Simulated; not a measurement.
# CH7AlBFSi: molecular dynamics (part 1 of 2)

The run: molecular dynamics of CH7AlBFSi, SMILES [BH2][Al]([CH3])[SiH2]F. Method and program: UKS r2SCAN/def2-SVP.

The geometry comes from this level: PBE0-D4/def2-TZVP. Figures and captions count atoms from 1; the log counts them from 0 in places.

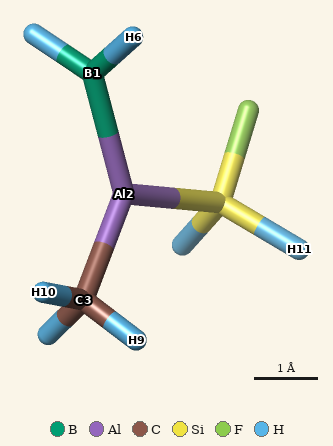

*The input geometry (stick view, seen at a tilt; atoms are numbered from 1 in the order of the input). Sticks mark near contacts.*

The input:
```yaml
crystal:
  periodic: [false, false, false]
  atoms:
    - {symbol: B, position_ang: [0.072781, 2.370262, 0.045480]}
    - {symbol: Al, position_ang: [0.212199, 0.263677, 0.134624]}
    - {symbol: C, position_ang: [1.608642, -0.757303, 1.060613]}
    - {symbol: Si, position_ang: [-1.543841, -1.052642, -1.022839]}
    - {symbol: F, position_ang: [-2.617679, -0.078533, -1.739904]}
    - {symbol: H, position_ang: [0.566451, 3.017281, -0.836923]}
    - {symbol: H, position_ang: [-0.541717, 3.014996, 0.850292]}
    - {symbol: H, position_ang: [1.165263, -1.376794, 1.847784]}
    - {symbol: H, position_ang: [2.105279, -1.445489, 0.368645]}
    - {symbol: H, position_ang: [2.374262, -0.128727, 1.519853]}
    - {symbol: H, position_ang: [-1.002843, -1.946126, -2.091467]}
    - {symbol: H, position_ang: [-2.321800, -1.935902, -0.102159]}
basis:
  gaussian: {orbitals: def2-SVP}
magnetization: {spin_polarized: true, initial_magnetization: 0}
hamiltonian: {xc: {name: r2SCAN}}
md: {timestep: 2 fs, n_steps: 20, ensemble: nve, temperature: 1000, initial_velocities: maxwell_boltzmann, seed: 875}
```

Launch command:
```bash
dft run in.yaml --threads 4 --pin off --events-out ev --progress --plain --max-ram 10444MiB
```

The program's output:
```
Functional definition: r2SCAN
  name "r2SCAN"
  cite "Furness, Kaplan, Ning, Perdew & Sun, J. Phys. Chem. Lett. 11, 8208 (2020) doi:10.1021/acs.jpclett.0c02405"
  cite "Furness, Kaplan, Ning, Perdew & Sun, J. Phys. Chem. Lett. 11, 9248 (2020) doi:10.1021/acs.jpclett.0c03077"
  parent r2scan
  parameter k0 = 0.174
  parameter k1 = 0.065
  parameter a1 = 4.9479
  exchange = r2scan_x(k0 = k0, k1 = k1, a1 = a1)
  correlation = r2scan_c
1255 factors; their error is unknown
mean field evaluation 1: about -18998.5375 eV, gradient 4.1e1 eV
mean field evaluation 2: about -18988.0115 eV, gradient 5.9e1 eV
mean field evaluation 4: about -19006.8449 eV, gradient 2.6e0 eV
mean field evaluation 8: about -19006.8871 eV, gradient 7.0e-2 eV
mean field evaluation 16: about -19006.8138 eV, gradient 1.3e-5 eV
mean field -19006.81384935 eV, -698.4875256823 hartree, gradient 1.3e-5 eV, S^2 0.000000; 1 other end points of the search recorded, 0 dependent functions left out
the calculation of the forces begins
reference -19006.81386373 eV, -698.4875262109 hartree; 27, 27 occupied and 86, 86 virtual orbitals, 1255 factors
md step     0: t =     0.00 fs  T =  1000.0 K  F+E_penalty+E_count = -19006.81384935 eV  E_kin = 1.292600 eV  conserved = -19005.52124936 eV  (44 SCF iters)
these checks for a lower state are left out or cut short: starts, cluster_reference, orbital_swaps, neighbouring_geometries, increment
1255 factors; their error is unknown
mean field -19006.50846554 eV, -698.4763030343 hartree, gradient 1.0e-5 eV, S^2 0.000000; 0 other end points of the search recorded, 0 dependent functions left out
[... from here on the field's lines of each further geometry are left out, up to the last ...]
md step     1: t =     2.00 fs  T =   806.2 K  F+E_penalty+E_count = -19006.50846554 eV  E_kin = 1.042146 eV  conserved = -19005.46631950 eV  (35 SCF iters)
md step     2: t =     4.00 fs  T =   591.7 K  F+E_penalty+E_count = -19006.23674413 eV  E_kin = 0.764807 eV  conserved = -19005.47193688 eV  (36 SCF iters)
md step     3: t =     6.00 fs  T =   467.0 K  F+E_penalty+E_count = -19006.07195124 eV  E_kin = 0.603686 eV  conserved = -19005.46826547 eV  (35 SCF iters)
md step     4: t =     8.00 fs  T =   423.2 K  F+E_penalty+E_count = -19006.01238789 eV  E_kin = 0.546971 eV  conserved = -19005.46541719 eV  (36 SCF iters)
md step     5: t =    10.00 fs  T =   506.9 K  F+E_penalty+E_count = -19006.12495134 eV  E_kin = 0.655217 eV  conserved = -19005.46973468 eV  (35 SCF iters)
md step     6: t =    12.00 fs  T =   618.9 K  F+E_penalty+E_count = -19006.29880365 eV  E_kin = 0.800046 eV  conserved = -19005.49875749 eV  (34 SCF iters)
md step     7: t =    14.00 fs  T =   532.7 K  F+E_penalty+E_count = -19006.16679676 eV  E_kin = 0.688607 eV  conserved = -19005.47819022 eV  (34 SCF iters)
md step     8: t =    16.00 fs  T =   414.3 K  F+E_penalty+E_count = -19005.99588657 eV  E_kin = 0.535497 eV  conserved = -19005.46038910 eV  (36 SCF iters)
md step     9: t =    18.00 fs  T =   454.8 K  F+E_penalty+E_count = -19006.05762961 eV  E_kin = 0.587923 eV  conserved = -19005.46970629 eV  (36 SCF iters)
md step    10: t =    20.00 fs  T =   552.5 K  F+E_penalty+E_count = -19006.19752807 eV  E_kin = 0.714189 eV  conserved = -19005.48333936 eV  (35 SCF iters)
md step    11: t =    22.00 fs  T =   620.6 K  F+E_penalty+E_count = -19006.26804405 eV  E_kin = 0.802191 eV  conserved = -19005.46585265 eV  (35 SCF iters)
md step    12: t =    24.00 fs  T =   691.8 K  F+E_penalty+E_count = -19006.39772956 eV  E_kin = 0.894269 eV  conserved = -19005.50346063 eV  (33 SCF iters)
md step    13: t =    26.00 fs  T =   551.7 K  F+E_penalty+E_count = -19006.19211158 eV  E_kin = 0.713175 eV  conserved = -19005.47893657 eV  (33 SCF iters)
md step    14: t =    28.00 fs  T =   401.1 K  F+E_penalty+E_count = -19005.96722954 eV  E_kin = 0.518425 eV  conserved = -19005.44880494 eV  (37 SCF iters)
md step    15: t =    30.00 fs  T =   476.8 K  F+E_penalty+E_count = -19006.10222113 eV  E_kin = 0.616363 eV  conserved = -19005.48585783 eV  (36 SCF iters)
md step    16: t =    32.00 fs  T =   525.3 K  F+E_penalty+E_count = -19006.14661309 eV  E_kin = 0.679060 eV  conserved = -19005.46755302 eV  (34 SCF iters)
md step    17: t =    34.00 fs  T =   593.9 K  F+E_penalty+E_count = -19006.25190478 eV  E_kin = 0.767645 eV  conserved = -19005.48426002 eV  (36 SCF iters)
md step    18: t =    36.00 fs  T =   635.5 K  F+E_penalty+E_count = -19006.31015337 eV  E_kin = 0.821451 eV  conserved = -19005.48870284 eV  (36 SCF iters)
md step    19: t =    38.00 fs  T =   551.1 K  F+E_penalty+E_count = -19006.19337142 eV  E_kin = 0.712322 eV  conserved = -19005.48104929 eV  (35 SCF iters)
the calculation of the forces begins
reference -19006.06120048 eV, -698.4598663466 hartree; 27, 27 occupied and 86, 86 virtual orbitals, 1255 factors
1255 factors; their error is unknown
mean field -19006.06118580 eV, -698.4598658071 hartree, gradient 2.4e-5 eV, S^2 0.000000; 2 other end points of the search recorded, 0 dependent functions left out
the calculation of the forces begins
reference -19006.06120048 eV, -698.4598663466 hartree; 27, 27 occupied and 86, 86 virtual orbitals, 1255 factors
md step    20: t =    40.00 fs  T =   460.8 K  F+E_penalty+E_count = -19006.06118580 eV  E_kin = 0.595621 eV  conserved = -19005.46556452 eV  (45 SCF iters)
```

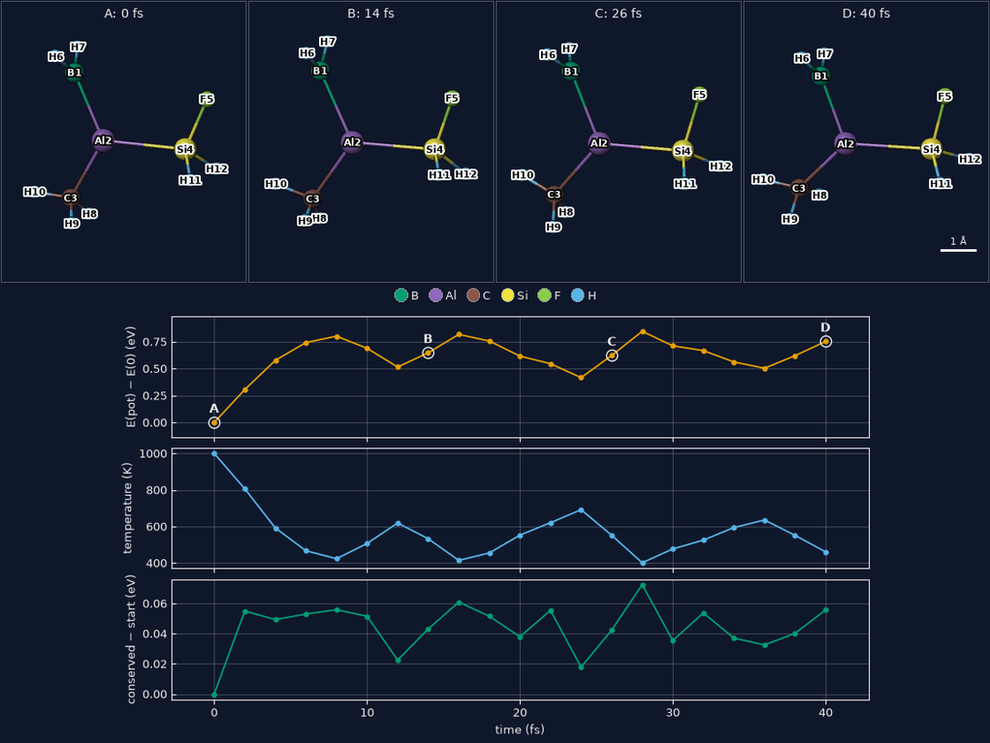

*Frames of the molecular dynamics (ball-and-stick, seen at a tilt) above the curves, on which the letters mark them.*

The trajectory kept here has 21 frames over 40 fs. The temperature starts at 1000 K, ranges from 401 to 1000 K and averages 551 K over the second half. The potential energy ends 0.753 eV above its first value. The conserved quantity stays within 0.072 eV. After an unweighted best fit of the last frame on the first, the root-mean-square displacement is 0.35 Å.

```
Total energy: -19006.06120048 eV, -698.4598663466 hartree
Atom 0 at     0.052908     2.165285     0.037054 Å, force    -1.721312    -0.457010     2.675917 eV/Å
Atom 1 at     0.235812     0.118797     0.161735 Å, force    -0.464763     0.090105    -1.323679 eV/Å
Atom 2 at     1.802423    -0.439774     1.118833 Å, force     0.826513    -0.838159    -0.386942 eV/Å
Atom 3 at    -1.680263    -1.107039    -1.080151 Å, force     0.465083    -0.591903     0.766735 eV/Å
Atom 4 at    -2.557469     0.087652    -1.751070 Å, force     0.046815     0.495346    -0.499947 eV/Å
Atom 5 at     0.524159     2.860748    -0.719981 Å, force     0.825486     1.440603    -1.504880 eV/Å
Atom 6 at    -0.558992     2.724664     1.020241 Å, force     0.639396    -0.356016    -1.059037 eV/Å
Atom 7 at     1.159432    -0.849345     1.927986 Å, force     0.869770    -0.552524     0.442208 eV/Å
Atom 8 at     2.560607    -1.144705     0.689862 Å, force    -1.192501    -0.612544     0.152938 eV/Å
Atom 9 at     2.559100     0.231281     1.518789 Å, force    -0.454540     1.122190     0.510280 eV/Å
Atom 10 at    -1.218545    -2.125130    -2.109393 Å, force    -0.109110     0.388187     0.039271 eV/Å
Atom 11 at    -2.742637    -1.822152    -0.293242 Å, force     0.269165    -0.128275     0.187136 eV/Å
Dipole moment:     0.430767    -0.211150     0.291550 e Å
```

Trajectory as extended XYZ (Å, eV, eV/Å), 21 frames, from step=0 to step=20:
```
12
Properties=species:S:1:pos:R:3:forces:R:3 step=0 time_fs=0.0 energy=-19006.81385 temperature=1000.0
B     0.0728    2.3703    0.0455    0.0274  -0.3676   0.0173
Al    0.2122    0.2637    0.1346   -0.0830   0.0852  -0.0539
C     1.6086   -0.7573    1.0606   -0.2002   0.1713  -0.1381
Si   -1.5438   -1.0526   -1.0228    0.5194  -0.3729   0.3468
F    -2.6177   -0.0785   -1.7399   -0.5555   0.5843  -0.3710
H     0.5665    3.0173   -0.8369    0.1144   0.1709  -0.2112
H    -0.5417    3.0150    0.8503   -0.1493   0.1703   0.1888
H     1.1653   -1.3768    1.8478   -0.1077  -0.1876   0.2226
H     2.1053   -1.4455    0.3686    0.1490  -0.2085  -0.1786
H     2.3743   -0.1287    1.5199    0.2357   0.1627   0.1437
H    -1.0028   -1.9461   -2.0915    0.0838  -0.1046  -0.0720
H    -2.3218   -1.9359   -0.1022   -0.0339  -0.1036   0.1057
12
Properties=species:S:1:pos:R:3:forces:R:3 step=1 time_fs=2.0 energy=-19006.50847 temperature=806.2
B     0.0840    2.3857    0.0476   -1.5703  -0.6846   1.9971
Al    0.2079    0.2509    0.1251    0.0459   0.1031   0.3469
C     1.6310   -0.7501    1.0715   -0.6787   1.2942   1.4951
Si   -1.5622   -1.0497   -1.0254    1.2292  -0.9775   0.6523
F    -2.6008   -0.0795   -1.7381   -1.3377   1.2229  -0.6900
H     0.5143    2.9829   -0.8298    0.7342   1.0674  -1.2873
H    -0.6186    3.0589    0.8819    0.8073  -0.6688  -0.8228
H     1.3114   -1.4262    1.8811   -0.5455   0.2356   0.2784
H     2.0588   -1.4800    0.4348    1.2933  -0.6525  -1.2800
H     2.3465   -0.0350    1.5668   -0.0966  -0.7188  -0.6859
H    -1.0412   -1.9038   -2.1302    0.1910  -0.2191  -0.0575
H    -2.3054   -1.9731   -0.1093   -0.0720  -0.0019   0.0538
12
Properties=species:S:1:pos:R:3:forces:R:3 step=2 time_fs=4.0 energy=-19006.23674 temperature=591.7
B     0.0896    2.3986    0.0569   -1.6744  -0.3736   1.4786
Al    0.2038    0.2384    0.1161    0.1965   0.1192   0.6752
C     1.6512   -0.7387    1.0872   -0.5423  -0.2343   1.3044
Si   -1.5789   -1.0480   -1.0270    1.8705  -1.6552   0.8266
F    -2.5867   -0.0780   -1.7378   -2.0046   1.7915  -0.9559
H     0.4904    2.9893   -0.8720    0.4733   0.7102  -0.6613
H    -0.6646    3.0771    0.8819    1.1380  -0.8376  -1.0083
H     1.4366   -1.4666    1.9251   -0.7166   0.8729  -0.1689
H     2.0619   -1.5396    0.4520    0.9801   0.6867  -0.5740
H     2.3151    0.0312    1.5874    0.1329  -0.9809  -0.9616
H    -1.0722   -1.8699   -2.1712    0.2274  -0.2350   0.0825
H    -2.2917   -2.0104   -0.1144   -0.0808   0.1362  -0.0373
12
Properties=species:S:1:pos:R:3:forces:R:3 step=3 time_fs=6.0 energy=-19006.07195 temperature=467.0
B     0.0892    2.4102    0.0715   -0.8779  -0.0886  -0.4689
Al    0.1999    0.2260    0.1081    0.3661   0.1631   0.9216
C     1.6696   -0.7280    1.1071   -0.6178  -2.0206   0.2522
Si   -1.5930   -1.0487   -1.0275    2.3119  -2.1450   0.7858
F    -2.5766   -0.0728   -1.7394   -2.4050   2.1427  -1.0827
H     0.4845    3.0230   -0.9394   -0.0433  -0.1588   0.7403
H    -0.6671    3.0633    0.8434    0.8178  -0.4433  -0.5054
H     1.5343   -1.4735    1.9626   -0.8629   1.0716  -0.3955
H     2.1025   -1.5728    0.4472    0.4197   1.8425   0.2227
H     2.2888    0.0598    1.5713    0.7809  -0.4080  -0.6517
H    -1.0945   -1.8450   -2.2090    0.2155  -0.1964   0.2834
H    -2.2812   -2.0425   -0.1209   -0.1048   0.2408  -0.1018
12
Properties=species:S:1:pos:R:3:forces:R:3 step=4 time_fs=8.0 energy=-19006.01239 temperature=423.2
B     0.0857    2.4215    0.0843    0.3380  -0.8085  -2.3446
Al    0.1965    0.2138    0.1013    0.5309   0.2603   1.1183
C     1.6860   -0.7239    1.1277   -0.8109  -2.1148  -0.7614
Si   -1.6039   -1.0522   -1.0269    2.4392  -2.2190   0.5381
F    -2.5714   -0.0633   -1.7431   -2.4429   2.1656  -1.0091
H     0.4769    3.0506   -0.9786   -0.2253  -0.5843   1.4120
H    -0.6382    3.0326    0.7855   -0.2476   0.5263   0.6713
H     1.5991   -1.4395    1.9850   -0.9597   0.6185  -0.0173
H     2.1592   -1.5355    0.4509    0.1662   1.7620   0.3137
H     2.2924    0.0729    1.5302    1.1849   0.3018  -0.2559
H    -1.1086   -1.8276   -2.2360    0.1947  -0.1685   0.4322
H    -2.2746   -2.0653   -0.1313   -0.1676   0.2606  -0.0972
12
Properties=species:S:1:pos:R:3:forces:R:3 step=5 time_fs=10.0 energy=-19006.12495 temperature=506.9
B     0.0834    2.4299    0.0889    1.0203  -1.6923  -3.0384
Al    0.1939    0.2020    0.0962    0.6638   0.3910   1.2699
C     1.6999   -0.7265    1.1460   -0.5030   0.2219  -1.0527
Si   -1.6115   -1.0589   -1.0256    2.2269  -1.8255   0.1666
F    -2.5711   -0.0494   -1.7490   -2.1267   1.8466  -0.7385
H     0.4608    3.0558   -0.9636   -0.0957  -0.5134   1.2212
H    -0.6188    3.0219    0.7533   -1.0693   1.1999   1.5284
H     1.6270   -1.3817    2.0067   -0.8909  -0.1695   0.7145
H     2.2223   -1.4308    0.4666    0.3308   0.5387  -0.2826
H     2.3413    0.0974    1.4793    0.5138  -0.0047  -0.2148
H    -1.1152   -1.8167   -2.2464    0.1906  -0.1860   0.4526
H    -2.2745   -2.0782   -0.1454   -0.2606   0.1933  -0.0261
12
Properties=species:S:1:pos:R:3:forces:R:3 step=6 time_fs=12.0 energy=-19006.29880 temperature=618.9
B     0.0848    2.4323    0.0825   -0.2974  -1.5475  -1.1082
Al    0.1922    0.1907    0.0929    0.7480   0.5117   1.3480
C     1.7121   -0.7284    1.1608   -0.1499   2.2081  -0.5734
Si   -1.6160   -1.0680   -1.0241    1.7406  -1.1068  -0.1936
F    -2.5752   -0.0317   -1.7563   -1.5607   1.2737  -0.3427
H     0.4410    3.0413   -0.9020    0.3402   0.1171   0.1079
H    -0.6403    3.0573    0.7796   -0.1709   0.3383   0.6891
H     1.6209   -1.3305    2.0558   -0.5491  -0.3156   0.4955
H     2.2980   -1.3054    0.4716    0.5432  -0.8111  -0.8240
H     2.4099    0.1218    1.4201   -0.5053  -0.5147   0.0047
H    -1.1145   -1.8129   -2.2394    0.2073  -0.2467   0.3337
H    -2.2844   -2.0837   -0.1605   -0.3460   0.0936   0.0630
```

The run behind this (12 atoms in its input) took 38 s on 4 threads of Intel Xeon Platinum 8581C. The host was shared, so the time is rough. The program was a development build.
